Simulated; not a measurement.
# AlGaN2: normal modes and further scans

This session takes AlGaN2 and sets out to compute the harmonic modes and trace the energy along mode 4.

Method: DFT LDA, scalar-relativistic, plane waves, PAW.

2 further runs of the same task are left out: 2 set aside as unsound or not needed.

### Step 1. The structure to begin with

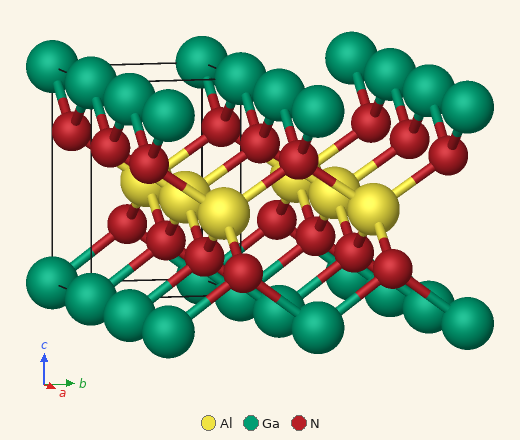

Start, viewed slightly off an axis; aluminium yellow, gallium teal, nitrogen red. 3×2×1 cells are drawn. Atoms on the faces are drawn again on the opposite ones.

Structure file:

```xyz
4
Lattice="3.1409 0.0000 0.0000 0.0000 3.1409 0.0000 0.0000 0.0000 4.4238" Properties=species:S:1:pos:R:3 pbc="T T T"
Al    1.5704    1.5704    2.2119
Ga    0.0000    0.0000    0.0000
N     1.5704    0.0000    3.2660
N     0.0000    1.5704    1.1579
```

It goes back to an entry of the Materials Project, which need not be the stable form.

The cell is taken as given, not relaxed at this level.

### Step 2. The reference cell

Reference values: F = -4971.8729 eV; pressure -4.97 GPa; largest force 0.197 eV/Å; gap on the mesh 2.86 eV. It was computed beforehand with the settings of the runs below.

### Step 3. Normal modes

The input, input.yaml:

```yaml
crystal:
  lattice:
    - [3.1408770487, 0.0, 0.0]
    - [0.0, 3.1408770487, 0.0]
    - [0.0, 0.0, 4.42383794]
  atoms:
    - { symbol: Al, position: [0.5, 0.5, 0.5] }
    - { symbol: Ga, position: [0.0, 0.0, 0.0] }
    - { symbol: "N", position: [0.5, 0.0, 0.73826481] }
    - { symbol: "N", position: [0.0, 0.5, 0.26173519] }
basis:
  ecutwfc: 420
kpoints:
  mp_grid: { grid: [8, 8, 6] }
hamiltonian:
  xc: lda
scf:
  occupations: { method: gaussian, width: 0.05 }
output:
  eigenvalues: true
phonons:
  method: fd
  supercell: [1, 1, 1]
  amplitude: 0.02
  eigenvectors: true
  dielectric: false
```

Started as:

```console
> dft run input.yaml --threads 2 --pin off --max-ram 5120MiB --backend cpu --events-out ev --progress --plain --runs-dir out
```

What it wrote, shortened:

```text
Warning: RAYON_NUM_THREADS=2 ignored (pool sized by the plan → 2); use --threads N
[...]
Pseudopotentials: kind: paw
Pseudopotential: Al, paw, valence charge 3, recommended cutoff 420 eV (normal), Al.paw
Pseudopotential: Ga, paw, valence charge 13, recommended cutoff 420 eV (normal), Ga.paw
Pseudopotential: N, paw, valence charge 5, recommended cutoff 420 eV (normal), N.paw
Functional definition: SPW92
[...]
Crystal: 4 atoms, lattice volume = 43.642 Å³
Basis set: ecut = 420 eV, 855 PW (Γ)
Bands: 17, of which v1, the nominal top of the filled ones, is band 13 counted from 1 (12 counted from 0)
Symmetry: 8 space group operations
k-points: 60 of 384 (time reversal used)
[...]
--- Phonons: 5 displaced members + reference (amplitude 0.02 Å, Σ member SCF iterations 34) ---
  symmetry images taken by strict's conditions (phonons.symmetry_images: auto; settled by no image being taken that strict refuses)
  ASR residual: 9.343e-3 → 0.000e0 eV/Å²; symmetrization residual: 5.019e-3 eV/Å²
  largest component of a force at the reference: 2.0e-1 eV/Å
  ASR residual per site (eV/Å²): 9.34e-3 6.68e-3 6.82e-3 6.82e-3
  Γ frequencies (cm⁻¹): 0.00 0.00 0.00 256.81 256.81 430.76 555.53 555.53 610.01 662.55 662.55 682.25
  density of states and harmonic sums: on the 20×20×14 q-mesh, interpolated from the force constants of a 1×1×1 supercell (no non-analytic term)
  largest difference from the sums on the solved wave vectors: F 3.25e-1 eV, S 5.84e-4 and C_V 2.58e-4 eV/K
[...]
```

Wall time 25 s (2 threads of Arm Neoverse V2, shared host); peak memory 0.46 GiB.

Wavenumbers in cm⁻¹, from the file of eigenvectors (i: imaginary; no LO–TO term): 1: 0, 2: 0, 3: 0, 4: 257, 5: 257, 6: 431, 7: 556, 8: 556, 9: 610, 10: 663, 11: 663, 12: 682. Three modes near zero are the rigid translations.

### Step 4. Next: freezing in a mode

Mode 4 of the phonon run on this cell, counted from the lowest, is frozen in: each atom moves by x times its row below, so x is the largest displacement.

```
atom      ux      uy     uz
 Al1   0.707   0.707  0.000
 Ga2  -0.385  -0.385  0.000
  N3  -0.041   0.597  0.000
  N4   0.597  -0.041  0.000
```

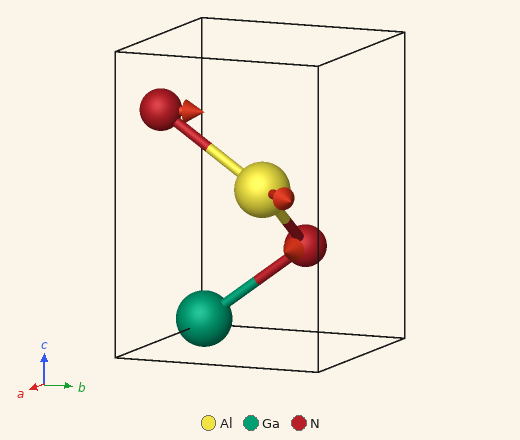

The mode's pattern as arrows, enlarged. Each atom of the cell is drawn once.

### Step 5. At x = -0.300 Å

The input, input.yaml:

```yaml
crystal:
  lattice:
    - [3.1408770487, 0.0, 0.0]
    - [0.0, 3.1408770487, 0.0]
    - [0.0, 0.0, 4.42383794]
  atoms:
    - { symbol: Al, position: [0.432460892, 0.432460892, 0.5] }
    - { symbol: Ga, position: [0.0367993745, 0.0367993745, 0.0] }
    - { symbol: "N", position: [0.5039051611, -0.0569824616, 0.73826481] }
    - { symbol: "N", position: [-0.0569824616, 0.5039051611, 0.26173519] }
basis:
  ecutwfc: 420
kpoints:
  mp_grid: { grid: [8, 8, 6] }
hamiltonian:
  xc: lda
scf:
  occupations: { method: gaussian, width: 0.05 }
output:
  forces: true
  stress: true
  eigenvalues: true
```

Started as:

```console
> dft run input.yaml --threads 2 --pin off --max-ram 5120MiB --backend cpu --events-out ev --progress --plain --runs-dir out
```

What it wrote, shortened:

```text
Warning: RAYON_NUM_THREADS=2 ignored (pool sized by the plan → 2); use --threads N
[...]
[... 5 set-up lines as earlier in the session ...]
[...]
Crystal: 4 atoms, lattice volume = 43.642 Å³
[...]
  atom   4  N      0.59810604    -0.17452979    -0.11384748
[...]
--- Stress (GPa, compression-positive) ---
       -7.319968      -1.237598      -1.753409
       -1.237598      -7.319968       1.753409
       -1.753407       1.753407      -1.368775
  P = ⅓ Tr σ = -5.3362 GPa (-53.362 kbar)
--- Band table (eV; the first three rows and the last of 114) ---
  k-point 0: bands = ["-7.3125", "-5.9550", "-5.1651", "-5.1615", "-5.1019", "-4.9903", "-3.6226", "2.5243", "5.8458", "5.9616", "7.9197", "8.0417", "8.1081", "10.6894", "11.2840", "15.3015", "18.8089"]
[...]
```

Wall time 3.3 s (2 threads of Arm Neoverse V2, shared host); peak memory 0.37 GiB.

### Step 6. Changing settings: starting moments, mp_grid.shift [0.5, 0.5, 0.5], scf.algorithm density_mixing, spin_polarized true

The input, input.yaml:

```yaml
crystal:
  lattice:
    - [3.1408770487, 0.0, 0.0]
    - [0.0, 3.1408770487, 0.0]
    - [0.0, 0.0, 4.42383794]
  atoms:
    - { symbol: Al, position: [0.432460892, 0.432460892, 0.5], spin: 1.0 }
    - { symbol: Ga, position: [0.0367993745, 0.0367993745, 0.0], spin: -2.0 }
    - { symbol: "N", position: [0.5039051611, -0.0569824616, 0.73826481], spin: 2.0 }
    - { symbol: "N", position: [-0.0569824616, 0.5039051611, 0.26173519], spin: 2.0 }
basis:
  ecutwfc: 420
kpoints:
  mp_grid: { grid: [8, 8, 6], shift: [0.5, 0.5, 0.5] }
hamiltonian:
  xc: lda
scf:
  occupations: { method: gaussian, width: 0.05 }
  algorithm: density_mixing
output:
  forces: true
  eigenvalues: true
  stress: true
magnetization:
  spin_polarized: true
```

Started as:

```console
> dft run input.yaml --threads 2 --pin off --max-ram 5120MiB --backend cpu --events-out ev --progress --plain --runs-dir out
```

What it wrote:

```text
Warning: RAYON_NUM_THREADS=2 ignored (pool sized by the plan → 2); use --threads N
Engine: dft, aarch64-unknown-linux-gnu
[... 5 set-up lines as earlier in the session ...]
  exchange = slater_x
  correlation = pw_c
Crystal: 4 atoms, lattice volume = 43.642 Å³
Basis set: ecut = 420 eV, 855 PW (Γ)
Bands: 21, of which v1, the nominal top of the filled ones, is band 13 counted from 1 (12 counted from 0)
Symmetry: 2 space group operations
Space group: C2 (ITA 5), of the structure as read, at distance tolerance 3.5e-5 Å
Magnetic group: BNS 5.13 (UNI 20), of the structure as read, at distance tolerance 3.5e-5 Å
k-points: 108 of 384 (time reversal used)
Non-local potential: Al, projectors of the file, l = 0: 2, l = 1: 2, l = 2: 1
Non-local potential: Ga, projectors of the file, l = 0: 2, l = 1: 2, l = 2: 3, l = 3: 1
Non-local potential: N, projectors of the file, l = 0: 2, l = 1: 2, l = 2: 1
PAW form: soft (Blöchl's): semilocal exchange-correlation on the pseudo side does not see the compensation charge
PAW frozen core: Al, regenerated for the run's functional, and the local potential with it (the file was generated under x = pbe(κ = 0.804, μ = 0.2195149727645171), c = pbe(β = 0.06672455060314922))
PAW frozen core: Ga, regenerated for the run's functional, and the local potential with it (the file was generated under x = pbe(κ = 0.804, μ = 0.2195149727645171), c = pbe(β = 0.06672455060314922))
PAW frozen core: N, regenerated for the run's functional, and the local potential with it (the file was generated under x = pbe(κ = 0.804, μ = 0.2195149727645171), c = pbe(β = 0.06672455060314922))
PAW one-centre angular grid: Al, 110 points (default); XC on 64 Gauss nodes
PAW one-centre angular grid: Ga, 590 points (default); XC on 64 Gauss nodes
PAW one-centre angular grid: N, 110 points (default); XC on 64 Gauss nodes
Initial density: superposition of atomic densities (chi_scale 0.1, normalization cell, long waves kept (reshape's long-wave potential 0.05 eV rms))
Starting moments: Σ|m| = 7 μB on 4 of 4 sites
Initial wavefunctions: pseudopotential atomic-orbital guess
Functional: x = slater, c = lda
SCF iter   1: F=—  HF=-4969.719378 eV  |F-HF|=—  |Δ(HF+E_count)|=         —  Δρ=1.81e-1 (↑1.78e-1 ↓1.81e-1)  dr2=5.20e0  dr2_m=1.18e1  M=0.000 μB ∫|m|=0.853 μB  β_m=0.30  ethr=3.10e-3  ⟨swp⟩=5.9  Hψ=21765  notcnv=0  defer=12
preconditioner: auto → none  [insulator: Δε(μ)=2.014 eV  Ē_g=18.585 eV  σ=0.050 eV  W_gap=1.00  n_scr=14 (ndim 8)  ℏωp=28.7 eV  f_vac=0.000  D(μ)=0.00/eV (n_scr^D=0)  ε∞_Penn≈3.4]
SCF iter   2: F=—  HF=-4969.842751 eV  |F-HF|=—  |Δ(HF+E_count)|=   1.23e-1  Δρ=1.33e-1 (↑1.33e-1 ↓1.17e-1)  dr2=5.74e-1  dr2_m=6.06e0  M=0.000 μB ∫|m|=0.652 μB  β_m=0.30  ethr=3.10e-3  ⟨swp⟩=2.4  Hψ=9827  notcnv=0  defer=657
SCF iter   3: F=—  HF=-4970.459409 eV  |F-HF|=—  |Δ(HF+E_count)|=   6.17e-1  Δρ=9.46e-2 (↑9.46e-2 ↓8.38e-2)  dr2=1.41e-1  dr2_m=3.13e0  M=0.000 μB ∫|m|=0.503 μB  β_m=0.30  ethr=2.21e-3  ⟨swp⟩=2.2  Hψ=5527  notcnv=0  defer=657
SCF iter   4: F=—  HF=-4970.810244 eV  |F-HF|=—  |Δ(HF+E_count)|=   3.51e-1  Δρ=6.38e-2 (↑6.38e-2 ↓6.29e-2)  dr2=3.88e-3  dr2_m=1.60e0  M=0.000 μB ∫|m|=0.391 μB  β_m=0.30  ethr=5.41e-4  ⟨swp⟩=2.8  Hψ=6973  notcnv=0  defer=657
SCF iter   5: F=—  HF=-4971.017076 eV  |F-HF|=—  |Δ(HF+E_count)|=   2.07e-1  Δρ=4.59e-2 (↑4.54e-2 ↓4.59e-2)  dr2=3.49e-4  dr2_m=8.33e-1  M=0.000 μB ∫|m|=0.304 μB  β_m=0.30  ethr=1.49e-5  ⟨swp⟩=2.0  Hψ=8240  notcnv=0  defer=662
SCF iter   6: F=—  HF=-4971.127522 eV  |F-HF|=—  |Δ(HF+E_count)|=   1.10e-1  Δρ=3.31e-2 (↑3.30e-2 ↓3.31e-2)  dr2=2.41e-5  dr2_m=4.36e-1  M=0.000 μB ∫|m|=0.237 μB  β_m=0.30  ethr=1.34e-6  ⟨swp⟩=2.9  Hψ=8584  notcnv=0  defer=660
SCF iter   7: F=—  HF=-4971.187009 eV  |F-HF|=—  |Δ(HF+E_count)|=   5.95e-2  Δρ=2.40e-2 (↑2.39e-2 ↓2.40e-2)  dr2=9.46e-6  dr2_m=2.29e-1  M=0.000 μB ∫|m|=0.184 μB  β_m=0.30  ethr=9.27e-8  ⟨swp⟩=3.1  Hψ=8911  notcnv=0  defer=658
Mixer restart at iter 7: flushing history
spin-set hold released at iteration 7 (site moments contracting): the magnetisation degrees of freedom join the quasi-Newton model from the next iteration; the mixer history was flushed
SCF iter   8: F=—  HF=-4971.219373 eV  |F-HF|=—  |Δ(HF+E_count)|=   3.24e-2  Δρ=1.75e-2 (↑1.74e-2 ↓1.75e-2)  dr2=5.08e-6  dr2_m=1.21e-1  M=0.000 μB ∫|m|=0.144 μB  β_m=0.65  ethr=3.64e-8  ⟨swp⟩=3.1  Hψ=9235  notcnv=0  defer=658
SCF iter   9: F=—  HF=-4971.259477 eV  |F-HF|=—  |Δ(HF+E_count)|=   4.01e-2  Δρ=1.32e-3 (↑1.32e-3 ↓1.22e-3)  dr2=6.14e-6  dr2_m=6.47e-4  M=0.000 μB ∫|m|=0.021 μB  β_m=0.82  ethr=1.95e-8  ⟨swp⟩=4.9  Hψ=12654  notcnv=0  defer=658
SCF iter  10: F=—  HF=-4971.259922 eV  |F-HF|=—  |Δ(HF+E_count)|=   4.45e-4  Δρ=5.08e-4 (↑3.10e-4 ↓5.08e-4)  dr2=2.46e-5  dr2_m=6.54e-5  M=0.000 μB ∫|m|=0.007 μB  β_m=0.91  ethr=1.95e-8  ⟨swp⟩=2.9  Hψ=8413  notcnv=0  defer=655
SCF iter  11: F=—  HF=-4971.260021 eV  |F-HF|=—  |Δ(HF+E_count)|=   9.83e-5  Δρ=3.43e-4 (↑3.43e-4 ↓2.85e-4)  dr2=1.82e-4  dr2_m=4.17e-7  M=0.000 μB ∫|m|=0.001 μB  β_m=0.63  ethr=1.95e-8  ⟨swp⟩=3.0  Hψ=7779  notcnv=0  defer=655
SCF iter  12: F=—  HF=-4971.259963 eV  |F-HF|=—  |Δ(HF+E_count)|=   5.75e-5  Δρ=1.49e-5 (↑1.02e-5 ↓1.49e-5)  dr2=3.49e-8  dr2_m=5.89e-8  M=0.000 μB ∫|m|=0.000 μB  β_m=0.82  ethr=3.85e-10  ⟨swp⟩=8.0  Hψ=28316  notcnv=0
SCF iter  13: F=—  HF=-4971.259963 eV  |F-HF|=—  |Δ(HF+E_count)|=   5.60e-8  Δρ=4.65e-6 (↑4.16e-6 ↓4.65e-6)  dr2=3.93e-8  dr2_m=1.21e-10  M=0.000 μB ∫|m|=0.000 μB  β_m=0.62  ethr=1.34e-10  ⟨swp⟩=4.0  Hψ=12045  notcnv=0
SCF iter  14: F=—  HF=-4971.259963 eV  |F-HF|=—  |Δ(HF+E_count)|=   2.20e-8  Δρ=5.03e-7 (↑5.03e-7 ↓4.37e-7)  dr2=1.27e-10  dr2_m=5.56e-11  M=0.000 μB ∫|m|=0.000 μB  β_m=0.58  ethr=1.34e-10  ⟨swp⟩=3.1  Hψ=11032  notcnv=0
SCF iter  15: F=-4971.259963 eV  HF=-4971.259963 eV  |F-HF|=1.09e-11  |Δ(HF+E_count)|=  4.00e-11  Δρ=1.84e-7 (↑1.84e-7 ↓1.76e-7)  dr2=6.41e-13  dr2_m=1.29e-11  M=0.000 μB ∫|m|=0.000 μB  ethr=1.00e-12  ⟨swp⟩=2.1  Hψ=8219  notcnv=0
SCF 1 converged in 15 iterations: F = -4971.259963 eV  dr2 = 6.41e-13
WARN: the starting moments were not kept: the SCF closed with an absolute magnetisation of 1.9e-6 μB, where they sum to 7 μB in size (4 sites). That is at most 0.1 of that sum. Measured as dr2_m measures the in/out step, that magnetisation stands 5.6e-13 eV from none, at or under the dr2_threshold of 1.0e-7 eV: it is no larger than a step whose dr2_m would equal this threshold. The system may hold no moment; this SCF shows only that its start led to no more than that. To try another start: raise the starting moments (crystal.atoms[].spin, magnetization.per_species, magnetization.initial_magnetization, or on a non-collinear deck that types none of these the spinor_matrix: blocks that start its atoms; where the total moment is fixed, keep their sum and leave initial_magnetization as it is; typed ones take the place of any that the run laid by itself, positive ones on a crystal's lanthanoids without a Hubbard term where scf.initial_density.shell_occupations: [] is typed) or, if the notice of its spin-set hold's release reads "site moments contracting" or "site moments show no strong build", lengthen the hold (scf.mixing.spin_hold: { on: { confirm: 4 } }). Each may lead to a state that holds a moment. A second SCF, from the converged charge density, with the starting moments and any scf.initial_density.shell_occupations laid on it anew, would have followed, and was not run: the deck does not ask for one (magnetization.retry_lost_moments is false, the default). To let it run, set magnetization.retry_lost_moments: true and run the deck again, where that key's refused combinations let it; where memory then withholds it, that run's warning says so.
SCF converged after 15 iterations
Magnetization: 0.0000 μB (13.0000 up, 13.0000 down)
Absolute magnetization: 0.0000 μB (∫|ρ↑−ρ↓|, with the PAW one-centre terms)
Spin contamination: 0.0000 ħ² per cell (⟨S²⟩ above its minimum at these occupations)
Per-site moments (μB) at R_I (Å): [(-1.324721480906867e-7, 0.7744240182013487), (2.835861412389678e-8, 0.7804738522317483), (1.948295274253669e-7, 0.7744240182013487), (1.9482952740767956e-7, 0.7744240182013487)]
Free energy (F): -4971.259963 eV
Harris-Foulkes:  -4971.259963 eV  (|F-HF|=1.09e-11)
Internal energy: -4971.259963 eV  (E = F + TS)
E sigma→0 (E₀):  -4971.259963 eV
Fermi energy:    9.582690 eV
--- Per-component energies (eV) ---
  E_band       = -7.983414
  E_kinetic    = 404.224167
  E_local      = -2454.993156  (includes V_loc(G=0)·N_el)
  E_nonlocal   = 534.627192
  E_hartree    = 1106.940886
  E_xc         = -228.087544
  E_vxc        = -241.324764  (∫ρ·V_xc dr)
  E_paw        = -2596.212007  (= ΣΔE_a)
  E_vpaw       = -464.398668  (= ΣTr[D̂ρ^β])
  E_aug_tail   = 0.000046  (compensation charges beyond the density's cutoff)
  E_ewald      = -1739.703832
  E_core_change = 1.944285  (= ΣΔE_core)
  E_smearing   = -0.000000  (= −TS)
  E_closure    = -0.000000  (closes the sum)
  Σ components = -4971.259963   (vs F -4971.259963, Δ=0.00e0)
--- Forces (eV/Å), atoms counted from 1 ---
  atom   1  Al     1.34160889     1.34160889     0.00000000
  atom   2  Ga    -1.76551217    -1.76551217     0.00000000
  atom   3  N     -0.17459442     0.59849418     0.11389036
  atom   4  N      0.59849418    -0.17459442    -0.11389036
  max |Σ_I F_I| component: 3.52e-6 eV/Å
--- Stress (GPa, compression-positive) ---
       -7.321358      -1.237553      -1.753007
       -1.237553      -7.321358       1.753007
       -1.753006       1.753006      -1.357952
  P = ⅓ Tr σ = -5.3336 GPa (-53.336 kbar)
--- Band table (eV; the first three rows and the last of 216) ---
  k-point 0 ↑: bands = ["-7.2182", "-5.9607", "-5.1719", "-5.1555", "-5.0873", "-4.9946", "-3.6616", "2.6661", "5.6899", "5.8288", "7.3970", "7.8759", "8.0171", "11.2554", "11.6929", "15.5577", "18.5318", "19.3173", "19.6168", "20.9427", "22.2986"]
  k-point 1 ↑: bands = ["-6.9924", "-6.0240", "-5.1789", "-5.1358", "-5.0751", "-4.9937", "-4.1049", "3.1867", "5.8954", "6.1424", "6.4332", "7.5531", "7.9340", "11.9741", "12.3913", "15.7649", "17.9293", "18.9807", "19.6739", "20.6654", "21.8636"]
  k-point 2 ↑: bands = ["-6.6300", "-6.1980", "-5.1838", "-5.1176", "-5.0186", "-4.9795", "-4.6049", "3.9208", "5.3859", "6.3083", "6.6211", "7.1480", "7.4926", "12.9101", "13.1441", "15.8107", "17.3090", "18.6766", "19.2696", "20.6006", "20.9194"]
  k-point 107 ↓: bands = ["-6.0990", "-5.9315", "-5.1765", "-5.0425", "-5.0234", "-3.6711", "-3.3385", "2.2702", "3.0557", "5.4290", "5.8891", "5.9608", "6.0618", "11.3768", "11.4398", "14.5365", "16.5502", "20.0900", "20.6121", "21.8866", "22.3636"]
```

Wall time 15 s (2 threads of Arm Neoverse V2, shared host); peak memory 0.45 GiB.

```tsv
run	ending	energy change	pressure (GPa)	gap (eV)	force (eV/Å)	cycles	time
step 5	converged	0	-5.3	2.58	2.50	6	3.3 s
variant	converged	-0.1 meV/atom	-5.3	3.13	2.50	15	15 s
```

Changing the spin polarisation, k-point mesh and solver moves the energy by -0.1 meV/atom, and the gap on the mesh goes from 2.58 to 3.13 eV. A gap read on a mesh depends on which points the mesh holds, and a coarse mesh shifts the density too. Cost: 15 SCF cycles against 6, 15 s against 3.3 s.

[end of part 1 of 3]
